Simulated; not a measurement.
# KCaCl3: a relaxation

Aim: relax the cell and atoms of KCaCl3.

Computed with an electronic-structure code (DFT PBEsol, scalar-relativistic, plane waves, PAW, unless a step's input says otherwise).

## (1) The starting structure

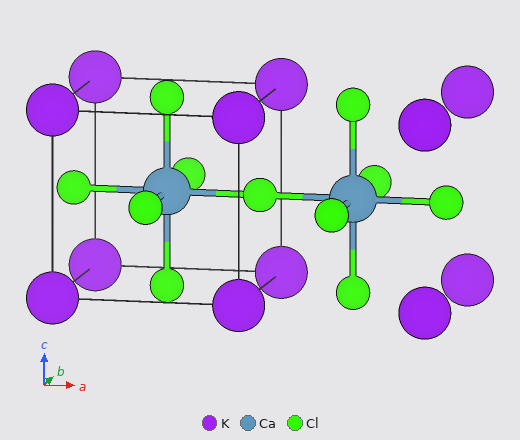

The starting structure, seen slightly off an axis (potassium purple, calcium blue, chlorine green). 2×1×1 cells are drawn. Atoms on the faces are drawn again on the opposite ones.

Structure file:

```
CELL_PARAMETERS angstrom
5.39352 0.00000 0.00000
0.00000 5.39352 0.00000
0.00000 0.00000 5.39352
ATOMIC_POSITIONS crystal
K 0.00000 0.00000 0.00000
Ca 0.50000 0.50000 0.50000
Cl 0.00000 0.50000 0.50000
Cl 0.50000 0.00000 0.50000
Cl 0.50000 0.50000 0.00000
```

Source of the structure: the Materials Project (structure only).

## (2) Quick check of gap, pressure and forces

Contents of input.yaml:

```yaml
crystal:
  lattice:
    - [5.393523, 0.0, 0.0]
    - [0.0, 5.393523, 0.0]
    - [0.0, 0.0, 5.393523]
  atoms:
    - { symbol: K, position: [0.0, 0.0, 0.0] }
    - { symbol: Ca, position: [0.5, 0.5, 0.5] }
    - { symbol: Cl, position: [0.0, 0.5, 0.5] }
    - { symbol: Cl, position: [0.5, 0.0, 0.5] }
    - { symbol: Cl, position: [0.5, 0.5, 0.0] }
basis:
  ecutwfc: 420
kpoints:
  mp_grid: { grid: [4, 4, 4] }
hamiltonian:
  xc: pbesol
scf:
  occupations: { method: gaussian, width: 0.1 }
output:
  forces: true
  stress: true
  eigenvalues: true
```

Launch:

```
dft run input.yaml --threads 1 --pin off --max-ram 2560MiB --backend cpu --events-out ev --progress --plain --runs-dir out
```

Standard output (excerpt; [...] marks lines left out):

```text
[...]
SCF converged after 6 iterations
Free energy (F): -6503.161929 eV
[...]
E sigma→0 (E₀):  -6503.161929 eV
Fermi energy:    3.394346 eV
[...]
--- Forces (eV/Å), atoms counted from 1 ---
  atom   1  K     -0.00000000     0.00000000     0.00000000
  atom   2  Ca     0.00000000     0.00000000     0.00000000
  atom   3  Cl     0.00000000     0.00000000    -0.00000000
  atom   4  Cl     0.00000000    -0.00000000    -0.00000000
  atom   5  Cl    -0.00000000    -0.00000000    -0.00000000
[...]
--- Stress (GPa, compression-positive) ---
       -1.174620       0.000000       0.000000
        0.000000      -1.174620      -0.000000
        0.000000      -0.000000      -1.174620
  P = ⅓ Tr σ = -1.1746 GPa (-11.746 kbar)
--- Band table (eV; the first three rows and the last of 10) ---
  k-point 0: bands = ["-36.8702", "-27.1360", "-18.0131", "-18.0131", "-18.0131", "-11.7760", "-11.4174", "-11.4174", "-10.6533", "-10.6533", "-10.6533", "-0.5674", "-0.5674", "-0.5674", "0.5532", "0.5532", "0.5532", "0.7817", "0.7817", "0.7817", "5.7159", "6.6148", "6.6148", "6.6148"]
[...]
```

Wall time 17 s (1 thread of Intel Xeon at 2.50GHz (Skylake/Cascade Lake), shared host); peak memory 0.39 GiB.

The probe gives pressure -1.2 GPa, largest force 0.00 eV/Å, gap on this mesh 4.65 eV.

## (3) The relaxation

Edit input.yaml of step 2 so:

```diff
@@ -18,3 +18,3 @@
 scf:
-  occupations: { method: gaussian, width: 0.1 }
+  occupations: { method: gaussian, width: 0.02 }
 output:
@@ -23 +23,6 @@
   eigenvalues: true
+relax:
+  adjacent_minimum: "off"
+  f_tol: 0.005
+  max_steps: 80
+  cell: { stress_tol: 0.05 }
```

Launch:

```
dft run input.yaml --threads 1 --pin off --max-ram 2560MiB --backend cpu --events-out ev --progress --plain --runs-dir out
```

Standard output:

```text
Warning: RAYON_NUM_THREADS=1 ignored (pool sized by the plan → 1); use --threads N
Engine: dft, x86_64-unknown-linux-gnu
Pseudopotentials: kind: paw
Pseudopotential: K, paw, valence charge 9, recommended cutoff 420 eV (normal), K.paw
Pseudopotential: Ca, paw, valence charge 10, recommended cutoff 420 eV (normal), Ca.paw
Pseudopotential: Cl, paw, valence charge 7, recommended cutoff 420 eV (normal), Cl.paw
Functional definition: PBEsol
  exchange = pbesol_x
  correlation = pbesol_c
Crystal: 5 atoms, lattice volume = 156.898 Å³
Basis set: ecut = 420 eV, 3071 PW (Γ), exchange–correlation on 80×80×80 points (8 copies of the dense FFT grid, shifted against one another)
Bands: 25, of which v1, the nominal top of the filled ones, is band 20 counted from 1 (19 counted from 0)
Symmetry: 48 space group operations
Space group: Pm-3m (ITA 221), of the structure as read, at distance tolerance 5.4e-5 Å
k-points: 10 of 64
Non-local potential: K, projectors of the file, l = 0: 3, l = 1: 2, l = 2: 2
Non-local potential: Ca, projectors of the file, l = 0: 3, l = 1: 2, l = 2: 2
Non-local potential: Cl, projectors of the file, l = 0: 2, l = 1: 2, l = 2: 2
PAW form: soft (Blöchl's): semilocal exchange-correlation on the pseudo side does not see the compensation charge
PAW frozen core: K, regenerated for the run's functional, and the local potential with it (the file was generated under x = pbe(κ = 0.804, μ = 0.2195149727645171), c = pbe(β = 0.06672455060314922))
PAW frozen core: Ca, regenerated for the run's functional, and the local potential with it (the file was generated under x = pbe(κ = 0.804, μ = 0.2195149727645171), c = pbe(β = 0.06672455060314922))
PAW frozen core: Cl, regenerated for the run's functional, and the local potential with it (the file was generated under x = pbe(κ = 0.804, μ = 0.2195149727645171), c = pbe(β = 0.06672455060314922))
PAW one-centre angular grid: K, 110 points (default); XC on 64 Gauss nodes
PAW one-centre angular grid: Ca, 110 points (default); XC on 64 Gauss nodes
PAW one-centre angular grid: Cl, 110 points (default); XC on 64 Gauss nodes
Initial density: superposition of atomic densities (neutral atoms: chi_scale 0, normalization atom), corrected by the library's trained network
Initial wavefunctions: pseudopotential atomic-orbital guess
Functional: x = pbesol(κ = 0.804, μ = 0.12345679012345678), c = pbesol(β = 0.046)
SCF iter   1: F=—  HF=-6503.167348 eV  |F-HF|=—  |Δ(HF+E_count)|=         —  Δρ=3.01e-3  dr2=1.91e-2  ethr=1.77e-3  ⟨swp⟩=10.5  Hψ=1498  notcnv=0
preconditioner: auto → Resta (q_TF=auto, 2.173 Å⁻¹)  ε∞=2.8  [insulator: Δε(μ)=4.579 eV  Ē_g=12.017 eV  σ=0.020 eV  W_gap=1.00  n_scr=26 (ndim 8)  ℏωp=16.2 eV  f_vac=0.086  D(μ)=0.00/eV (n_scr^D=0)  ε∞_Penn≈2.8]
SCF iter   2: F=—  HF=-6503.162450 eV  |F-HF|=—  |Δ(HF+E_count)|=   4.90e-3  Δρ=1.25e-3  dr2=3.02e-3  ethr=4.78e-5  ⟨swp⟩=2.4  Hψ=465  notcnv=0  defer=10
SCF iter   3: F=—  HF=-6503.161912 eV  |F-HF|=—  |Δ(HF+E_count)|=   5.39e-4  Δρ=3.27e-4  dr2=9.86e-5  ethr=7.54e-6  ⟨swp⟩=2.0  Hψ=415  notcnv=0  defer=10
SCF iter   4: F=—  HF=-6503.161932 eV  |F-HF|=—  |Δ(HF+E_count)|=   2.05e-5  Δρ=9.82e-5  dr2=2.90e-5  ethr=2.47e-7  ⟨swp⟩=2.0  Hψ=420  notcnv=0  defer=10
SCF iter   5: F=—  HF=-6503.161928 eV  |F-HF|=—  |Δ(HF+E_count)|=   4.32e-6  Δρ=2.01e-5  dr2=1.06e-6  ethr=7.25e-8  ⟨swp⟩=2.0  Hψ=367  notcnv=0  defer=10
SCF iter   6: F=-6503.161929 eV  HF=-6503.161929 eV  |F-HF|=5.71e-8  |Δ(HF+E_count)|=   1.23e-6  Δρ=4.91e-6  dr2=4.70e-8  ethr=2.50e-10  ⟨swp⟩=9.9  Hψ=1279  notcnv=0
SCF 1 converged in 6 iterations: F = -6503.161929 eV  dr2 = 4.70e-8
relax step   1: F+E_penalty+E_count = -6503.16192933 eV  Δ(F+E_penalty+E_count) = +0.000e0 eV  max|allowed force component| = 1.123e-29 eV/Å  Δτ_max = 0.0000 Å  P = -1.175 GPa  Ω = 156.898 Å³  (6 SCF iters, dr2 threshold 1.00e-7 eV, accepted)
Crystal: 5 atoms, lattice volume = 152.421 Å³
Basis set: ecut = 420 eV, 2945 PW (Γ), exchange–correlation on 80×80×80 points (8 copies of the dense FFT grid, shifted against one another)
Initial density: handed on by an earlier stage of this run
Initial wavefunctions: those handed on with the density
iter 1 solved again at ethr=1.46e-5 eV; its pass at ethr=3.10e-3 eV (dr2=5.84e-3 eV) is discarded
SCF iter   1: F=—  HF=-6503.188695 eV  |F-HF|=—  |Δ(HF+E_count)|=         —  Δρ=1.24e-3  dr2=6.15e-3  ethr=1.46e-5  ⟨swp⟩=1.7  Hψ=1442  notcnv=0
preconditioner: auto → Resta (q_TF=auto, 2.183 Å⁻¹)  ε∞=2.9  [insulator: Δε(μ)=4.673 eV  Ē_g=12.100 eV  σ=0.020 eV  W_gap=1.00  n_scr=26 (ndim 8)  ℏωp=16.5 eV  f_vac=0.066  D(μ)=0.00/eV (n_scr^D=0)  ε∞_Penn≈2.9]
SCF iter   2: F=—  HF=-6503.186434 eV  |F-HF|=—  |Δ(HF+E_count)|=   2.26e-3  Δρ=5.82e-4  dr2=1.29e-3  ethr=1.46e-5  ⟨swp⟩=2.9  Hψ=412  notcnv=0
SCF iter   3: F=—  HF=-6503.185911 eV  |F-HF|=—  |Δ(HF+E_count)|=   5.23e-4  Δρ=1.83e-4  dr2=8.38e-5  ethr=3.23e-6  ⟨swp⟩=2.5  Hψ=487  notcnv=0
SCF iter   4: F=—  HF=-6503.185849 eV  |F-HF|=—  |Δ(HF+E_count)|=   6.15e-5  Δρ=3.85e-5  dr2=3.14e-6  ethr=2.09e-7  ⟨swp⟩=2.9  Hψ=504  notcnv=0
SCF iter   5: F=-6503.185853 eV  HF=-6503.185852 eV  |F-HF|=6.02e-7  |Δ(HF+E_count)|=   2.77e-6  Δρ=1.17e-5  dr2=2.63e-7  ethr=1.25e-9  ⟨swp⟩=7.1  Hψ=1157  notcnv=0
SCF 2 converged in 5 iterations: F = -6503.185853 eV  dr2 = 2.63e-7
relax step   2: F+E_penalty+E_count = -6503.18585261 eV  Δ(F+E_penalty+E_count) = -2.392e-2 eV  max|allowed force component| = 4.536e-30 eV/Å  Δτ_max = 0.0000 Å  P = -0.517 GPa  Ω = 152.421 Å³  energy of the carried Pulay correction = +2.713e-5 eV  (5 SCF iters, dr2 threshold 5.00e-7 eV, accepted)
Crystal: 5 atoms, lattice volume = 149.073 Å³
iter 1 solved again at ethr=8.65e-6 eV; its pass at ethr=3.10e-3 eV (dr2=3.46e-3 eV) is discarded
SCF iter   1: F=—  HF=-6503.192577 eV  |F-HF|=—  |Δ(HF+E_count)|=         —  Δρ=9.66e-4  dr2=3.61e-3  ethr=8.65e-6  ⟨swp⟩=1.0  Hψ=1488  notcnv=0
preconditioner: auto → Resta (q_TF=auto, 2.191 Å⁻¹)  ε∞=2.9  [insulator: Δε(μ)=4.725 eV  Ē_g=12.185 eV  σ=0.020 eV  W_gap=1.00  n_scr=26 (ndim 8)  ℏωp=16.7 eV  f_vac=0.063  D(μ)=0.00/eV (n_scr^D=0)  ε∞_Penn≈2.9]
SCF iter   2: F=—  HF=-6503.191257 eV  |F-HF|=—  |Δ(HF+E_count)|=   1.32e-3  Δρ=4.55e-4  dr2=7.76e-4  ethr=8.65e-6  ⟨swp⟩=2.7  Hψ=401  notcnv=0
SCF iter   3: F=—  HF=-6503.190950 eV  |F-HF|=—  |Δ(HF+E_count)|=   3.08e-4  Δρ=1.41e-4  dr2=4.85e-5  ethr=1.94e-6  ⟨swp⟩=2.2  Hψ=500  notcnv=0
SCF iter   4: F=—  HF=-6503.190877 eV  |F-HF|=—  |Δ(HF+E_count)|=   7.31e-5  Δρ=3.05e-5  dr2=1.96e-6  ethr=1.21e-7  ⟨swp⟩=2.9  Hψ=507  notcnv=0
SCF iter   5: F=-6503.190879 eV  HF=-6503.190879 eV  |F-HF|=3.81e-7  |Δ(HF+E_count)|=   1.79e-6  Δρ=9.29e-6  dr2=1.68e-7  ethr=1.25e-9  ⟨swp⟩=6.2  Hψ=1110  notcnv=0
SCF 3 converged in 5 iterations: F = -6503.190879 eV  dr2 = 1.68e-7
relax step   3: F+E_penalty+E_count = -6503.19087893 eV  Δ(F+E_penalty+E_count) = -5.026e-3 eV  max|allowed force component| = 5.233e-30 eV/Å  Δτ_max = 0.0000 Å  P = +0.050 GPa  Ω = 149.073 Å³  energy of the carried Pulay correction = +4.794e-5 eV  (5 SCF iters, dr2 threshold 5.00e-7 eV, accepted)
Crystal: 5 atoms, lattice volume = 149.363 Å³
iter 1 solved again at ethr=7.51e-8 eV; its pass at ethr=3.10e-3 eV (dr2=3.01e-5 eV) is discarded
SCF iter   1: F=—  HF=-6503.191000 eV  |F-HF|=—  |Δ(HF+E_count)|=         —  Δρ=8.77e-5  dr2=2.84e-5  ethr=7.51e-8  ⟨swp⟩=2.1  Hψ=1441  notcnv=0
preconditioner: auto → Resta (q_TF=auto, 2.190 Å⁻¹)  ε∞=2.9  [insulator: Δε(μ)=4.746 eV  Ē_g=12.227 eV  σ=0.020 eV  W_gap=1.00  n_scr=26 (ndim 8)  ℏωp=16.6 eV  f_vac=0.066  D(μ)=0.00/eV (n_scr^D=0)  ε∞_Penn≈2.9]
SCF iter   2: F=—  HF=-6503.190917 eV  |F-HF|=—  |Δ(HF+E_count)|=   8.31e-5  Δρ=4.15e-5  dr2=5.60e-6  ethr=7.09e-8  ⟨swp⟩=3.0  Hψ=466  notcnv=0
SCF iter   3: F=—  HF=-6503.190921 eV  |F-HF|=—  |Δ(HF+E_count)|=   3.93e-6  Δρ=1.17e-5  dr2=3.69e-7  ethr=1.40e-8  ⟨swp⟩=3.0  Hψ=496  notcnv=0
SCF iter   4: F=—  HF=-6503.190921 eV  |F-HF|=—  |Δ(HF+E_count)|=   1.20e-7  Δρ=2.46e-6  dr2=9.84e-9  ethr=9.22e-10  ⟨swp⟩=2.9  Hψ=461  notcnv=0
SCF iter   5: F=-6503.190921 eV  HF=-6503.190921 eV  |F-HF|=8.26e-10  |Δ(HF+E_count)|=   6.44e-9  Δρ=5.54e-7  dr2=4.54e-10  ethr=1.58e-11  ⟨swp⟩=5.0  Hψ=891  notcnv=0
SCF 4 converged in 5 iterations: F = -6503.190921 eV  dr2 = 4.54e-10
relax step   4: F+E_penalty+E_count = -6503.19092091 eV  Δ(F+E_penalty+E_count) = -4.198e-5 eV  max|allowed force component| = 3.986e-29 eV/Å  Δτ_max = 0.0000 Å  P = -0.002 GPa  Ω = 149.363 Å³  energy of the carried Pulay correction = +4.611e-5 eV  (5 SCF iters, dr2 threshold 6.32e-9 eV, accepted)
Basis set: ecut = 420 eV, 2945 PW (Γ), exchange–correlation on 72×72×72 points (8 copies of the dense FFT grid, shifted against one another)
Initial wavefunctions: pseudopotential atomic-orbital guess (no wavefunctions were taken with the density)
iter 1 solved again at ethr=6.66e-7 eV; its pass at ethr=3.10e-3 eV (dr2=2.66e-4 eV) is discarded
SCF iter   1: F=—  HF=-6503.191160 eV  |F-HF|=—  |Δ(HF+E_count)|=         —  Δρ=9.66e-6  dr2=2.23e-8  ethr=6.66e-7  ⟨swp⟩=3.1  Hψ=2099  notcnv=0
eigensolver tolerance schedule: the retry pair's looser diagonalisation over-reported the residual by 11939.97 of it (diagonalisation noise at an unbounded share of the residual, at the tolerance the schedule requests for it); recorded, not acted on — ethr = c·dr2/N_el stays at c = 1.0e-1
preconditioner: auto → Resta (q_TF=auto, 2.190 Å⁻¹)  ε∞=2.9  [insulator: Δε(μ)=4.744 eV  Ē_g=12.223 eV  σ=0.020 eV  W_gap=1.00  n_scr=26 (ndim 8)  ℏωp=16.6 eV  f_vac=0.062  D(μ)=0.00/eV (n_scr^D=0)  ε∞_Penn≈2.9]
SCF iter   2: F=—  HF=-6503.190890 eV  |F-HF|=—  |Δ(HF+E_count)|=   2.70e-4  Δρ=4.77e-6  dr2=6.90e-9  ethr=5.57e-11  ⟨swp⟩=3.2  Hψ=624  notcnv=0
SCF iter   3: F=—  HF=-6503.190890 eV  |F-HF|=—  |Δ(HF+E_count)|=   5.74e-9  Δρ=2.71e-6  dr2=1.78e-9  ethr=1.73e-11  ⟨swp⟩=2.2  Hψ=369  notcnv=0
SCF iter   4: F=-6503.190890 eV  HF=-6503.190890 eV  |F-HF|=2.27e-11  |Δ(HF+E_count)|=   3.49e-9  Δρ=1.31e-7  dr2=1.04e-11  ethr=1.00e-12  ⟨swp⟩=4.1  Hψ=1115  notcnv=0
SCF 5 converged in 4 iterations: F = -6503.190890 eV  dr2 = 1.04e-11
relax step   5: F+E_penalty+E_count = -6503.19088982 eV  Δ(F+E_penalty+E_count) = +3.109e-5 eV  max|allowed force component| = 8.010e-29 eV/Å  Δτ_max = 0.0000 Å  P = -0.002 GPa  Ω = 149.363 Å³  stress off target by 2.24e-3 GPa  SCF on the basis re-selected at this cell (its energy is not comparable with the rows above)  (4 SCF iters)
basis re-selected at this cell: Δ(F+E_penalty+E_count) = +3.109e-5 eV, ΔP = -0.000 GPa vs the last step (what re-selecting the basis moved, of the pressure what is left beyond the Pulay correction that the steps carried, after the strain that the cell walked since its last selection, with what the two solves' SCF thresholds leave and, on support functions, any second-order correction that the steps lacked; it is no measure of the basis error at this ecutwfc). The dense FFT grid was sized anew with the basis: this SCF ran on 36×36×36 points, the steps before it on 40×40×40, so part of this shift can come from that change (see relax.cell in the input reference). This SCF's stress stands 2.24e-3 GPa from its target on what of the cell is left free (relax.cell.stress_tol is 5.00e-2 GPa) and its largest allowed force component is 8.01e-29 eV/Å (relax.f_tol is 5.00e-3 eV/Å): within both
SCF converged after 4 iterations
Free energy (F): -6503.190890 eV
Harris-Foulkes:  -6503.190890 eV  (|F-HF|=2.27e-11)
Internal energy: -6503.190890 eV  (E = F + TS)
E sigma→0 (E₀):  -6503.190890 eV
Fermi energy:    3.804530 eV
--- Per-component energies (eV) ---
  E_band       = -353.029540
  E_kinetic    = 1015.706101
  E_local      = -2306.252713  (includes V_loc(G=0)·N_el)
  E_nonlocal   = 164.661853
  E_hartree    = 779.223680
  E_xc         = -588.294827
  E_vxc        = -699.448939  (∫ρ·V_xc dr)
  E_paw        = -3524.095841  (= ΣΔE_a)
  E_vpaw       = -86.143497  (= ΣTr[D̂ρ^β])
  E_aug_tail   = 0.000271  (compensation charges beyond the density's cutoff)
  E_ewald      = -2044.601389
  E_core_change = 0.461976  (= ΣΔE_core)
  E_smearing   = -0.000000  (= −TS)
  E_closure    = 0.000000  (closes the sum)
  Σ components = -6503.190890   (vs F -6503.190890, Δ=0.00e0)
--- Forces (eV/Å), atoms counted from 1 ---
  atom   1  K     -0.00000000    -0.00000000     0.00000000
  atom   2  Ca    -0.00000000     0.00000000     0.00000000
  atom   3  Cl    -0.00000000     0.00000000     0.00000000
  atom   4  Cl    -0.00000000    -0.00000000     0.00000000
  atom   5  Cl     0.00000000    -0.00000000     0.00000000
  max |Σ_I F_I| component: 1.04e-28 eV/Å
--- Stress (GPa, compression-positive) ---
       -0.002243      -0.000000      -0.000000
       -0.000000      -0.002243      -0.000000
       -0.000000      -0.000000      -0.002243
  P = ⅓ Tr σ = -0.0022 GPa (-0.022 kbar)
--- Band table (eV; the first three rows and the last of 10) ---
  k-point 0: bands = ["-36.2920", "-26.6835", "-17.4644", "-17.4644", "-17.4644", "-11.5190", "-11.1181", "-11.1181", "-10.2049", "-10.2049", "-10.2049", "-0.2793", "-0.2793", "-0.2793", "0.8679", "0.8679", "0.8679", "1.1457", "1.1457", "1.1457", "6.1766", "6.9781", "6.9781", "6.9781", "8.4175"]
  k-point 1: bands = ["-36.2918", "-26.6834", "-17.4901", "-17.4641", "-17.4641", "-11.4590", "-11.1160", "-11.0922", "-10.2041", "-10.2041", "-10.1893", "-0.3954", "-0.1927", "-0.1927", "0.6487", "0.7236", "0.7236", "0.7888", "1.0732", "1.0732", "6.8220", "7.0622", "7.5104", "7.5104", "8.5743"]
  k-point 2: bands = ["-36.2917", "-26.6833", "-17.5154", "-17.4638", "-17.4638", "-11.4149", "-11.1138", "-11.0475", "-10.2033", "-10.2033", "-10.1747", "-0.5177", "-0.0599", "-0.0599", "0.2357", "0.5061", "0.5061", "0.7133", "1.0377", "1.0377", "7.1558", "8.0585", "8.1010", "8.1913", "8.1913"]
  k-point 9: bands = ["-36.2911", "-26.6829", "-17.5140", "-17.5140", "-17.5140", "-11.0372", "-11.0372", "-11.0372", "-10.2137", "-10.2137", "-10.2137", "-1.3455", "-0.3325", "-0.3325", "-0.3325", "-0.0413", "-0.0413", "1.4324", "1.4324", "1.4324", "7.7328", "8.7691", "8.7691", "8.7691", "9.1459"]
--- Relaxed structure (4 steps of the walk, 4 accepted, 1 SCFs on fresh bases) ---
  F+E_penalty+E_count = -6503.19088982 eV   max|allowed force component| = 8.010e-29 eV/Å   (the final SCF, on the basis selected at the relaxed cell)
  cell:  # Å, volume = 149.3634 Å³
    - [5.305765313580898, 3.229945010899427e-34, 5.135813185032629e-34]
    - [3.229945010899427e-34, 5.305765313580898, 4.012354050806741e-36]
    - [2.5679065925163143e-34, 4.012354050806741e-36, 5.305765313580898]
  atoms:
    - { symbol: K, position: [5.653798229172929e-36, -1.2832634138503914e-36, -5.20744573726032e-37] }
    - { symbol: Ca, position: [0.49999999999999994, 0.49999999999999994, 0.49999999999999994] }
    - { symbol: Cl, position: [-7.736776524078813e-36, 0.49999999999999994, 0.49999999999999994] }
    - { symbol: Cl, position: [0.49999999999999994, 1.6924198646366293e-36, 0.49999999999999994] }
    - { symbol: Cl, position: [0.49999999999999994, 0.49999999999999994, -7.067247786476172e-37] }
```

Wall time 66 s (1 thread of Intel Xeon at 2.50GHz (Skylake/Cascade Lake), shared host); peak memory 0.41 GiB.

The steps of the relaxation:

```
step  E - E(step 1) (eV/cell)  largest force component (eV/Å)  pressure (GPa)  volume (Å³)
   1                   0.0000                          0.0000           -1.17       156.90
   2                  -0.0239                          0.0000           -0.52       152.42
   3                  -0.0289                          0.0000            0.05       149.07
   4                  -0.0290                          0.0000            0.00       149.36
   5                  -0.0290                          0.0000            0.00       149.36
```

Step 1 is the start. Step 5 repeats the geometry before it on a plane-wave basis chosen anew for that cell, so its energy need not be comparable with the rows above.

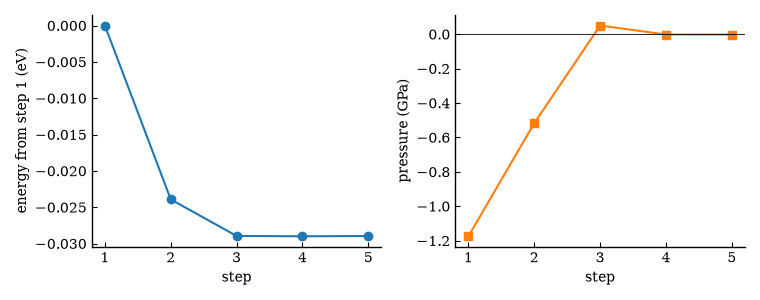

Energy and pressure along the relaxation.

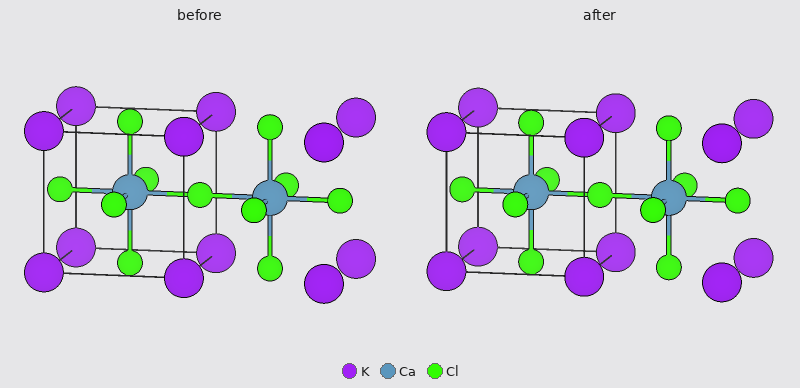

Before and after, at one scale.

|  | before | after | change |
| --- | --- | --- | --- |
| a (Å) | 5.394 | 5.306 | -1.6 % |
| b (Å) | 5.394 | 5.306 | -1.6 % |
| c (Å) | 5.394 | 5.306 | -1.6 % |
| volume (Å³/atom) | 31.38 | 29.87 | -4.8 % |
| shortest distance (Å) | 2.697 | 2.653 | -1.6 % |
| space group (0.01 Å) | Pm-3m | Pm-3m | same |

The run keeps the 48 symmetry operations of the start, so it could not have lowered the symmetry.

## (4) A further run, with the input changed

Contents of input.yaml:

```yaml
crystal:
  lattice:
    - [5.3057653136, 0.0, 0.0]
    - [0.0, 5.3057653136, 0.0]
    - [0.0, 0.0, 5.3057653136]
  atoms:
    - { symbol: K, position: [0.0, 0.0, 0.0] }
    - { symbol: Ca, position: [0.5, 0.5, 0.5] }
    - { symbol: Cl, position: [0.0, 0.5, 0.5] }
    - { symbol: Cl, position: [0.5, 0.0, 0.5] }
    - { symbol: Cl, position: [0.5, 0.5, 0.0] }
basis:
  ecutwfc: 420
kpoints:
  mp_grid: { grid: [4, 4, 4] }
hamiltonian:
  xc: lda+u
scf:
  occupations: { method: gaussian, width: 0.02 }
  max_iter: 100
output:
  forces: true
  eigenvalues: true
  stress: true
```

Launch:

```
dft run input.yaml --threads 1 --pin off --max-ram 2560MiB --backend cpu --events-out ev --progress --plain --runs-dir out
```

Standard output:

```text
Error: YAML parse error: error: line 17 column 7: hamiltonian.xc: unknown variant `lda+u`, expected one of `lda`, `lda-pw`, `pw92`, `pbe`, `pbesol`, `rpbe`, `revpbe`, `blyp`, `pbe0`, `revpbe0`, `b3lyp`, `b3lyp5`, `hse06`, `wpbeh`, `hiss`, `lc_wpbe`, `cam_b3lyp`, `hf`, `r2scan`, `r2scanh`, `r2scan0`, `r2scan50`
  --> <input>:17:7
   |
15 |   mp_grid: { grid: [4, 4, 4] }
16 | hamiltonian:
17 |   xc: lda+u
   |       ^ hamiltonian.xc: unknown variant `lda+u`, expected one of `lda`, `lda-pw`, `pw92`, `pbe`, `pbesol`, `rpbe`, `revpbe`, `blyp`, `pbe0`, `revpbe0`, `b3lyp`, `b3lyp5`, `hse06`, `wpbeh`, `hiss`, `lc_wpbe`, `cam_b3lyp`, `hf`, `r2scan`, `r2scanh`, `r2scan0`, `r2scan50`
18 | scf:
19 |   occupations: { method: gaussian, width: 0.02 }
   |
```

Wall time 0.14 s (1 thread of Intel Xeon at 2.50GHz (Skylake/Cascade Lake), shared host); peak memory 0.027 GiB.

## (5) What went wrong

The program refused the input before any cycle. It says: «line 17 column 7: hamiltonian.xc: unknown variant `lda+u`, expected one of `lda`, `lda-pw`, `pw92`, `pbe`, `pbesol`, `rpbe`, `revpbe`, `blyp`, ...»

The suspect setting: hamiltonian.xc is lda+u. No functional of that name is defined in this program.

Fix: set hamiltonian.xc to pbesol. Any name on the list would pass the check; a listed functional of a like name need not be the same functional.

(Continued in part 2 of 2.)
